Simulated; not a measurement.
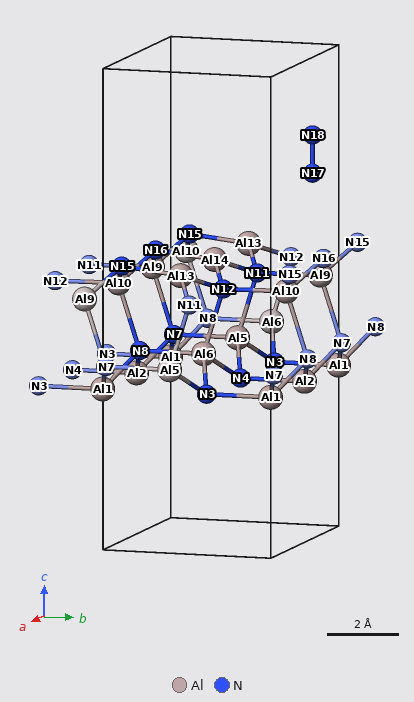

*The starting structure (ball-and-stick view of the cell of the calculation, with the vacuum cut short, seen slightly off an axis; neighbours outside the cell are drawn fainter; atoms are numbered from 1 in the order of the input). An atom can appear more than once, as a periodic image.*

Near neighbours in the periodic cell (some may lie outside the picture): Al has 3 N at 1.77 to 1.91 Å; N has 3 Al at 1.77 to 1.91 Å; Al has 4 N at 1.83 to 2.02 Å; N has 4 Al at 1.83 to 2.02 Å; N has 1 N at 1.10 Å.

**Geometry relaxation of Al4N5 (part 1 of 3)**

Al4N5 (slab, 18 atoms in the cell), computed with DFT PBE, scalar-relativistic, plane waves, PAW, PAW set soft_1, no spin polarisation.

The structure derives from an entry of the Crystallography Open Database. The input holds or restrains some coordinates. Forces given for the steps count only the free coordinates. Figures and captions count atoms from 1; the log counts them from 0 in places.

### Input
```yaml
crystal:
  lattice:
    - [6.2595366887, 0.0, 0.0]
    - [0.0, 5.0173032419, 0.0]
    - [0.0, 0.0, 20.1620320362]
  atoms:
    - { symbol: Al, position: [0.0, 0.998271495, 0.1983927013] }
    - { symbol: Al, position: [0.5, 0.998271495, 0.1983927013] }
    - { symbol: "N", position: [0.0, 0.616728505, 0.1983927013] }
    - { symbol: "N", position: [0.5, 0.616728505, 0.1983927013] }
    - { symbol: Al, position: [0.25, 0.498271495, 0.2432039732] }
    - { symbol: Al, position: [0.75, 0.498271495, 0.2432039732] }
    - { symbol: "N", position: [0.25, 0.116728505, 0.2432039732] }
    - { symbol: "N", position: [0.75, 0.116728505, 0.2432039732] }
    - { symbol: Al, position: [0.25, 0.9915197249, 0.3381855719] }
    - { symbol: Al, position: [0.75, 0.9915197249, 0.3381855719] }
    - { symbol: "N", position: [0.25, 0.6143669383, 0.3369672669] }
    - { symbol: "N", position: [0.75, 0.6143669383, 0.3369672669] }
    - { symbol: Al, position: [0.0, 0.4624332456, 0.3657061888] }
    - { symbol: Al, position: [0.5, 0.4624332456, 0.3657061888] }
    - { symbol: "N", position: [0.0, 0.1112303967, 0.3750629908] }
    - { symbol: "N", position: [0.5, 0.1112303967, 0.3750629908] }
    - { symbol: "N", position: [0.25, 0.94456373, 0.483187013] }
    - { symbol: "N", position: [0.25, 0.94456373, 0.5377450059] }
basis:
  ecutwfc: 420
kpoints:
  mp_grid: { grid: [5, 6, 1] }
hamiltonian:
  xc: pbe
  pseudopotentials: { kind: paw, paw: { folder: soft_1 } }
scf:
  occupations: { method: gaussian, width: 0.05 }
output:
  forces: true
  eigenvalues: true
  write_density: true
  write_potential: true
  elf: true
  volumetric_format: npy
relax:
  adjacent_minimum: "off"
  f_tol: 0.025
  max_steps: 16
  constraints:
    - { sites: [0, 1, 2, 3, 4, 5, 6, 7, 8, 9, 10, 11, 12, 13, 14, 15] }
    - { sites: [16, 17], fix: xy }
efield:
  axis: 3
  dipole_correction: true
  ramp_width: 0.04
```

Hardware: 2 threads of Intel Xeon (Granite Rapids), 32 GiB of memory available, shared host.

Launched with:
```bash
dft run input.yaml --threads 2 --pin off --max-ram 6144MiB --backend cpu --events-out ev --progress --plain --runs-dir out
```

### Output
```
Engine: dft, x86_64-unknown-linux-gnu
Pseudopotentials: kind: paw
Pseudopotential: Al, paw, valence charge 3, recommended cutoff 420 eV (normal), [file]
Pseudopotential: N, paw, valence charge 5, recommended cutoff 420 eV (normal), [file]
Functional definition: PBE
  parameter kappa = 0.804
  parameter beta = 0.06672455060314922
  exchange = pbe_x(kappa = kappa, mu = beta*pi^2/3)
  correlation = pbe_c(beta = beta)
Crystal: 18 atoms, lattice volume = 633.209 Å³
Basis set: ecut = 420 eV, 12443 PW (Γ), exchange–correlation on 90×72×270 points (8 copies of the dense FFT grid, shifted against one another)
Bands: 55, of which v1, the nominal top of the filled ones, is band 37 counted from 1 (36 counted from 0)
Symmetry: 2 space group operations
Space group: Pm (ITA 6), of the structure as read, at distance tolerance 8.6e-5 Å
k-points: 12 of 30 (time reversal used)
Non-local potential: Al, projectors of the file, l = 0: 2, l = 1: 2, l = 2: 1
Non-local potential: N, projectors of the file, l = 0: 2, l = 1: 2, l = 2: 1
PAW form: soft (Blöchl's): semilocal exchange-correlation on the pseudo side does not see the compensation charge
PAW one-centre angular grid: Al, 110 points (default); XC on 64 Gauss nodes
PAW one-centre angular grid: N, 110 points (default); XC on 64 Gauss nodes
Initial wavefunctions: pseudopotential atomic-orbital guess
Functional: x = pbe(κ = 0.804, μ = 0.2195149727645171), c = pbe(β = 0.06672455060314922)
SCF iter   1: F=—  HF=-8179.140226 eV  |F-HF|=—  |Δ(HF+E_count)|=         —  Δρ=1.00e-1  dr2=8.64e1  ethr=3.10e-3  p=0.000 e·Å  D=1.01e-6 V/Å  ΔV_dip=-0.00 eV  dr2_dipole=7.02e-2  V_vac-E_F(+/−)=9.19/9.19 eV  ⟨swp⟩=8.8  Hψ=3657  notcnv=0  defer=48
efield: sawtooth ramp at fractional position 0.8481 (placed from the atoms, in the widest stretch of the axis that holds none; the zero of the levels goes with the place), width 0.0400; the density the first Hamiltonian is built on has a dipole p = 0.000 e·Å; the dipole correction subtracts the counter field D = 1.01e-6 V/Å, which shifts the + side's vacuum level by -0.00 eV against the − side's; the planar-averaged density in the ramp window peaks in size at 1.2e-6 e/Å³
preconditioner: auto → Resta (q_TF=auto, 1.908 Å⁻¹)  ε∞=1.9  [insulator: Δε(μ)=4.682 eV  Ē_g=13.254 eV  σ=0.050 eV  W_gap=1.00  n_scr=80 (ndim 8)  ℏωp=12.5 eV  f_vac=0.560  D(μ)=0.00/eV (n_scr^D=0)  ε∞_Penn≈1.9  vacuum switching on, ρ_ref=1.3e-2 e/Å³]
SCF iter   2: F=—  HF=-8155.136265 eV  |F-HF|=—  |Δ(HF+E_count)|=    2.40e1  Δρ=4.67e-2  dr2=8.56e0  ethr=3.10e-3  p=-0.228 e·Å  D=-6.53e-2 V/Å  ΔV_dip=1.32 eV  dr2_dipole=1.57e-1  V_vac-E_F(+/−)=5.56/4.24 eV  ⟨swp⟩=4.3  Hψ=1846  notcnv=0  defer=135
SCF iter   3: F=—  HF=-8153.196883 eV  |F-HF|=—  |Δ(HF+E_count)|=    1.94e0  Δρ=1.68e-2  dr2=1.65e0  ethr=3.10e-3  p=-0.016 e·Å  D=-4.62e-3 V/Å  ΔV_dip=0.09 eV  dr2_dipole=2.02e-2  V_vac-E_F(+/−)=5.25/5.15 eV  ⟨swp⟩=2.8  Hψ=1243  notcnv=0  defer=144
SCF iter   4: F=—  HF=-8153.066242 eV  |F-HF|=—  |Δ(HF+E_count)|=   1.31e-1  Δρ=1.17e-2  dr2=1.32e0  ethr=2.23e-3  p=-0.226 e·Å  D=-6.46e-2 V/Å  ΔV_dip=1.30 eV  dr2_dipole=9.96e-2  V_vac-E_F(+/−)=5.19/3.89 eV  ⟨swp⟩=3.3  Hψ=1178  notcnv=0  defer=135
SCF iter   5: F=—  HF=-8152.814220 eV  |F-HF|=—  |Δ(HF+E_count)|=   2.52e-1  Δρ=2.15e-3  dr2=4.80e-2  ethr=1.79e-3  p=-0.113 e·Å  D=-3.24e-2 V/Å  ΔV_dip=0.65 eV  dr2_dipole=2.66e-3  V_vac-E_F(+/−)=4.76/4.11 eV  ⟨swp⟩=3.4  Hψ=1140  notcnv=0  defer=143
SCF iter   6: F=—  HF=-8152.807237 eV  |F-HF|=—  |Δ(HF+E_count)|=   6.98e-3  Δρ=1.17e-3  dr2=8.65e-3  ethr=6.48e-5  p=-0.082 e·Å  D=-2.36e-2 V/Å  ΔV_dip=0.48 eV  dr2_dipole=2.05e-4  V_vac-E_F(+/−)=4.72/4.24 eV  ⟨swp⟩=2.0  Hψ=1178  notcnv=0  defer=144
SCF iter   7: F=—  HF=-8152.807538 eV  |F-HF|=—  |Δ(HF+E_count)|=   3.00e-4  Δρ=3.79e-4  dr2=1.42e-3  ethr=1.17e-5  p=-0.092 e·Å  D=-2.63e-2 V/Å  ΔV_dip=0.53 eV  dr2_dipole=2.94e-6  V_vac-E_F(+/−)=4.78/4.25 eV  ⟨swp⟩=2.0  Hψ=981  notcnv=0  defer=144
SCF iter   8: F=—  HF=-8152.807647 eV  |F-HF|=—  |Δ(HF+E_count)|=   1.09e-4  Δρ=2.01e-4  dr2=1.91e-4  ethr=1.93e-6  p=-0.092 e·Å  D=-2.64e-2 V/Å  ΔV_dip=0.53 eV  dr2_dipole=2.03e-7  V_vac-E_F(+/−)=4.76/4.23 eV  ⟨swp⟩=2.1  Hψ=776  notcnv=0  defer=144
SCF iter   9: F=—  HF=-8152.807773 eV  |F-HF|=—  |Δ(HF+E_count)|=   1.26e-4  Δρ=7.50e-5  dr2=3.60e-5  ethr=2.58e-7  p=-0.093 e·Å  D=-2.65e-2 V/Å  ΔV_dip=0.53 eV  dr2_dipole=1.37e-7  V_vac-E_F(+/−)=4.76/4.22 eV  ⟨swp⟩=2.0  Hψ=958  notcnv=0  defer=144
SCF iter  10: F=-8152.807780 eV  HF=-8152.807780 eV  |F-HF|=1.17e-7  |Δ(HF+E_count)|=   7.21e-6  Δρ=2.17e-5  dr2=2.88e-6  ethr=2.11e-8  p=-0.093 e·Å  D=-2.64e-2 V/Å  ΔV_dip=0.53 eV  dr2_dipole=1.48e-7  V_vac-E_F(+/−)=4.76/4.22 eV  ⟨swp⟩=37.2  Hψ=8918  notcnv=0
SCF 1 converged in 10 iterations: F = -8152.807780 eV  dr2 = 2.88e-6
  Residual-converged pass: ⟨swp⟩=1.0  Hψ=708  notcnv=0  max |occ|·‖R‖ = 7.0e-9 eV (tolerance 1.0e-8 eV)  dr2=2.88e-6  dr2_onsite=1.01e-7  max |Δocc| = 5.2e-99
  greatest PAW one-centre occupation: 0.862 electrons in one spin orbital (limit 2), on the N atom at site 16 (counted from 0), in its partial waves of l = 0
relax step   1: F+E_penalty+E_count = -8152.80777999 eV  Δ(F+E_penalty+E_count) = +0.000e0 eV  max|allowed force component| = 7.703e-1 eV/Å  Δτ_max = 0.0000 Å  (10 SCF iters, dr2 threshold 1.56e-5 eV, accepted)
Initial density: handed on by an earlier stage of this run
Initial wavefunctions: those handed on with the density
iter 1 solved again at ethr=7.02e-4 eV; its pass at ethr=3.10e-3 eV (dr2=5.20e-1 eV) is discarded
SCF iter   1: F=—  HF=-8152.928936 eV  |F-HF|=—  |Δ(HF+E_count)|=         —  Δρ=1.95e-2  dr2=5.40e-1  ethr=7.02e-4  p=-0.093 e·Å  D=-2.64e-2 V/Å  ΔV_dip=0.53 eV  dr2_dipole=1.04e-3  V_vac-E_F(+/−)=4.76/4.23 eV  ⟨swp⟩=1.2  Hψ=2615  notcnv=0  defer=100
efield: sawtooth ramp at fractional position 0.8481 (handed on by an earlier solve), width 0.0400; the density the first Hamiltonian is built on has a dipole p = -0.093 e·Å; the dipole correction subtracts the counter field D = -2.64e-2 V/Å, which shifts the + side's vacuum level by +0.53 eV against the − side's; the planar-averaged density in the ramp window peaks in size at 2.2e-6 e/Å³
preconditioner: auto → Resta (q_TF=auto, 1.908 Å⁻¹)  ε∞=2.4  [insulator: Δε(μ)=1.430 eV  Ē_g=10.580 eV  σ=0.050 eV  W_gap=1.00  n_scr=80 (ndim 8)  ℏωp=12.5 eV  f_vac=0.589  D(μ)=0.00/eV (n_scr^D=0)  ε∞_Penn≈2.4  vacuum switching on, ρ_ref=8.1e-3 e/Å³]
SCF iter   2: F=—  HF=-8152.919560 eV  |F-HF|=—  |Δ(HF+E_count)|=   9.38e-3  Δρ=9.71e-3  dr2=1.94e-1  ethr=7.02e-4  p=-0.125 e·Å  D=-3.56e-2 V/Å  ΔV_dip=0.72 eV  dr2_dipole=3.02e-3  V_vac-E_F(+/−)=4.94/4.22 eV  ⟨swp⟩=2.0  Hψ=1032  notcnv=0  defer=100
SCF iter   3: F=—  HF=-8152.919953 eV  |F-HF|=—  |Δ(HF+E_count)|=   3.93e-4  Δρ=5.74e-3  dr2=1.25e-1  ethr=2.63e-4  p=-0.067 e·Å  D=-1.92e-2 V/Å  ΔV_dip=0.39 eV  dr2_dipole=2.48e-3  V_vac-E_F(+/−)=4.62/4.23 eV  ⟨swp⟩=3.0  Hψ=1051  notcnv=0  defer=123
SCF iter   4: F=—  HF=-8152.900564 eV  |F-HF|=—  |Δ(HF+E_count)|=   1.94e-2  Δρ=4.06e-4  dr2=3.87e-4  ethr=1.69e-4  p=-0.088 e·Å  D=-2.51e-2 V/Å  ΔV_dip=0.51 eV  dr2_dipole=5.42e-6  V_vac-E_F(+/−)=4.73/4.23 eV  ⟨swp⟩=2.0  Hψ=1283  notcnv=0  defer=135
SCF iter   5: F=—  HF=-8152.901104 eV  |F-HF|=—  |Δ(HF+E_count)|=   5.40e-4  Δρ=1.23e-4  dr2=8.55e-5  ethr=5.22e-7  p=-0.085 e·Å  D=-2.43e-2 V/Å  ΔV_dip=0.49 eV  dr2_dipole=5.28e-6  V_vac-E_F(+/−)=4.72/4.23 eV  ⟨swp⟩=2.0  Hψ=958  notcnv=0  defer=135
SCF iter   6: F=—  HF=-8152.901106 eV  |F-HF|=—  |Δ(HF+E_count)|=   2.43e-6  Δρ=6.92e-5  dr2=3.85e-5  ethr=5.01e-8  p=-0.086 e·Å  D=-2.46e-2 V/Å  ΔV_dip=0.50 eV  dr2_dipole=1.79e-6  V_vac-E_F(+/−)=4.72/4.23 eV  ⟨swp⟩=26.7  Hψ=7677  notcnv=0
SCF iter   7: F=-8152.901100 eV  HF=-8152.901100 eV  |F-HF|=1.14e-7  |Δ(HF+E_count)|=   5.66e-6  Δρ=1.31e-5  dr2=8.24e-7  ethr=5.01e-8  p=-0.085 e·Å  D=-2.44e-2 V/Å  ΔV_dip=0.49 eV  dr2_dipole=6.62e-8  V_vac-E_F(+/−)=4.72/4.23 eV  ⟨swp⟩=16.0  Hψ=6434  notcnv=0
SCF 2 converged in 7 iterations: F = -8152.901100 eV  dr2 = 8.24e-7
  greatest PAW one-centre occupation: 0.861 electrons in one spin orbital (limit 2), on the N atom at site 16 (counted from 0), in its partial waves of l = 0
relax step   2: F+E_penalty+E_count = -8152.90110043 eV  Δ(F+E_penalty+E_count) = -9.332e-2 eV  max|allowed force component| = 3.003e-1 eV/Å  Δτ_max = 0.1957 Å  (7 SCF iters, dr2 threshold 3.71e-5 eV, accepted)
[... from here on the SCF iterations and repeated set-up lines of each step are left out, up to the last step ...]
SCF 3 converged in 7 iterations: F = -8152.960153 eV  dr2 = 1.01e-6
relax step   3: F+E_penalty+E_count = -8152.96015334 eV  Δ(F+E_penalty+E_count) = -5.905e-2 eV  max|allowed force component| = 4.847e-1 eV/Å  Δτ_max = 0.1950 Å  (7 SCF iters, dr2 threshold 5.64e-6 eV, accepted)
SCF 4 converged in 6 iterations: F = -8152.997865 eV  dr2 = 2.86e-5
relax step   4: F+E_penalty+E_count = -8152.99786458 eV  Δ(F+E_penalty+E_count) = -3.771e-2 eV  max|allowed force component| = 3.906e-1 eV/Å  Δτ_max = 0.1949 Å  (6 SCF iters, dr2 threshold 3.57e-5 eV, accepted)
SCF 5 converged in 6 iterations: F = -8153.021477 eV  dr2 = 2.08e-5
relax step   5: F+E_penalty+E_count = -8153.02147671 eV  Δ(F+E_penalty+E_count) = -2.361e-2 eV  max|allowed force component| = 1.762e-1 eV/Å  Δτ_max = 0.1948 Å  (6 SCF iters, dr2 threshold 9.91e-5 eV, accepted)
SCF 6 converged in 7 iterations: F = -8153.035822 eV  dr2 = 7.45e-7
relax step   6: F+E_penalty+E_count = -8153.03582226 eV  Δ(F+E_penalty+E_count) = -1.435e-2 eV  max|allowed force component| = 5.941e-2 eV/Å  Δτ_max = 0.1948 Å  (7 SCF iters, dr2 threshold 6.32e-6 eV, accepted)
SCF 7 converged in 9 iterations: F = -8153.044433 eV  dr2 = 5.78e-8
relax step   7: F+E_penalty+E_count = -8153.04443251 eV  Δ(F+E_penalty+E_count) = -8.610e-3 eV  max|allowed force component| = 1.027e-1 eV/Å  Δτ_max = 0.1950 Å  (9 SCF iters, accepted)
SCF 8 converged in 7 iterations: F = -8153.049487 eV  dr2 = 9.31e-7
relax step   8: F+E_penalty+E_count = -8153.04948674 eV  Δ(F+E_penalty+E_count) = -5.054e-3 eV  max|allowed force component| = 9.161e-2 eV/Å  Δτ_max = 0.1948 Å  (7 SCF iters, dr2 threshold 1.20e-6 eV, accepted)
SCF 9 converged in 7 iterations: F = -8153.052313 eV  dr2 = 1.08e-6
relax step   9: F+E_penalty+E_count = -8153.05231318 eV  Δ(F+E_penalty+E_count) = -2.826e-3 eV  max|allowed force component| = 3.011e-2 eV/Å  Δτ_max = 0.1950 Å  (7 SCF iters, dr2 threshold 6.68e-6 eV, accepted)
SCF 10 converged in 9 iterations: F = -8153.053767 eV  dr2 = 5.48e-8
relax step  10: F+E_penalty+E_count = -8153.05376691 eV  Δ(F+E_penalty+E_count) = -1.454e-3 eV  max|allowed force component| = 6.845e-3 eV/Å  Δτ_max = 0.1950 Å  (9 SCF iters, accepted)
SCF 11 converged in 9 iterations: F = -8153.054424 eV  dr2 = 5.46e-8
relax step  11: F+E_penalty+E_count = -8153.05442389 eV  Δ(F+E_penalty+E_count) = -6.570e-4 eV  max|allowed force component| = 3.420e-3 eV/Å  Δτ_max = 0.1918 Å  (9 SCF iters, accepted)
SCF 12 converged in 9 iterations: F = -8153.054614 eV  dr2 = 3.61e-8
relax step  12: F+E_penalty+E_count = -8153.05461356 eV  Δ(F+E_penalty+E_count) = -1.897e-4 eV  max|allowed force component| = 9.137e-4 eV/Å  Δτ_max = 0.1401 Å  (9 SCF iters, accepted)
SCF iter   1: F=—  HF=-8153.062852 eV  |F-HF|=—  |Δ(HF+E_count)|=         —  Δρ=9.23e-3  dr2=1.13e-1  ethr=1.54e-3  p=-0.053 e·Å  D=-1.53e-2 V/Å  ΔV_dip=0.31 eV  dr2_dipole=2.48e-4  V_vac-E_F(+/−)=4.55/4.24 eV  ⟨swp⟩=3.3  Hψ=1663  notcnv=0  defer=61
efield: sawtooth ramp at fractional position 0.8481 (handed on by an earlier solve), width 0.0400; the density the first Hamiltonian is built on has a dipole p = -0.053 e·Å; the dipole correction subtracts the counter field D = -1.53e-2 V/Å, which shifts the + side's vacuum level by +0.31 eV against the − side's; the planar-averaged density in the ramp window peaks in size at 7.6e-6 e/Å³
preconditioner: auto → Resta (q_TF=auto, 1.908 Å⁻¹)  ε∞=2.4  [insulator: Δε(μ)=1.384 eV  Ē_g=10.481 eV  σ=0.050 eV  W_gap=1.00  n_scr=80 (ndim 8)  ℏωp=12.5 eV  f_vac=0.582  D(μ)=0.00/eV (n_scr^D=0)  ε∞_Penn≈2.4  vacuum switching on, ρ_ref=8.0e-3 e/Å³]
SCF iter   2: F=—  HF=-8153.056893 eV  |F-HF|=—  |Δ(HF+E_count)|=   5.96e-3  Δρ=4.57e-3  dr2=3.72e-2  ethr=1.53e-4  p=-0.072 e·Å  D=-2.06e-2 V/Å  ΔV_dip=0.42 eV  dr2_dipole=5.82e-4  V_vac-E_F(+/−)=4.65/4.23 eV  ⟨swp⟩=2.0  Hψ=1272  notcnv=0  defer=111
SCF iter   3: F=—  HF=-8153.057651 eV  |F-HF|=—  |Δ(HF+E_count)|=   7.58e-4  Δρ=2.56e-3  dr2=2.36e-2  ethr=5.02e-5  p=-0.043 e·Å  D=-1.23e-2 V/Å  ΔV_dip=0.25 eV  dr2_dipole=6.06e-4  V_vac-E_F(+/−)=4.49/4.25 eV  ⟨swp⟩=2.0  Hψ=1014  notcnv=0  defer=111
SCF iter   4: F=—  HF=-8153.054196 eV  |F-HF|=—  |Δ(HF+E_count)|=   3.45e-3  Δρ=2.01e-4  dr2=1.11e-4  ethr=3.19e-5  p=-0.055 e·Å  D=-1.57e-2 V/Å  ΔV_dip=0.32 eV  dr2_dipole=7.46e-6  V_vac-E_F(+/−)=4.55/4.24 eV  ⟨swp⟩=2.0  Hψ=1009  notcnv=0  defer=111
SCF iter   5: F=—  HF=-8153.054206 eV  |F-HF|=—  |Δ(HF+E_count)|=   1.00e-5  Δρ=8.95e-5  dr2=7.00e-5  ethr=1.49e-7  p=-0.052 e·Å  D=-1.50e-2 V/Å  ΔV_dip=0.30 eV  dr2_dipole=6.96e-6  V_vac-E_F(+/−)=4.54/4.24 eV  ⟨swp⟩=2.0  Hψ=957  notcnv=0  defer=111
SCF iter   6: F=—  HF=-8153.054653 eV  |F-HF|=—  |Δ(HF+E_count)|=   4.46e-4  Δρ=2.88e-5  dr2=4.75e-6  ethr=9.46e-8  p=-0.053 e·Å  D=-1.52e-2 V/Å  ΔV_dip=0.31 eV  dr2_dipole=4.86e-9  V_vac-E_F(+/−)=4.54/4.24 eV  ⟨swp⟩=2.0  Hψ=875  notcnv=0  defer=111
SCF iter   7: F=—  HF=-8153.054652 eV  |F-HF|=—  |Δ(HF+E_count)|=   5.70e-7  Δρ=7.07e-6  dr2=2.42e-7  ethr=6.43e-9  p=-0.053 e·Å  D=-1.52e-2 V/Å  ΔV_dip=0.31 eV  dr2_dipole=2.71e-10  V_vac-E_F(+/−)=4.54/4.24 eV  ⟨swp⟩=2.0  Hψ=957  notcnv=0  defer=111
SCF iter   8: F=-8153.054652 eV  HF=-8153.054652 eV  |F-HF|=5.47e-9  |Δ(HF+E_count)|=   2.33e-9  Δρ=2.81e-6  dr2=3.75e-8  ethr=1.35e-10  p=-0.053 e·Å  D=-1.51e-2 V/Å  ΔV_dip=0.31 eV  dr2_dipole=7.98e-11  V_vac-E_F(+/−)=4.54/4.24 eV  ⟨swp⟩=20.8  Hψ=5569  notcnv=0
SCF 13 converged in 8 iterations: F = -8153.054652 eV  dr2 = 3.75e-8
relax step  13: F+E_penalty+E_count = -8153.05465216 eV  Δ(F+E_penalty+E_count) = -3.860e-5 eV  max|allowed force component| = 3.536e-4 eV/Å  Δτ_max = 0.0852 Å  (8 SCF iters, accepted)
```

The PBE relaxation behind this (18 atoms in its input) took 2.7 min of wall time on 2 threads of Intel Xeon 6975P-C (Granite Rapids). The machine was shared, and the program was a development build.
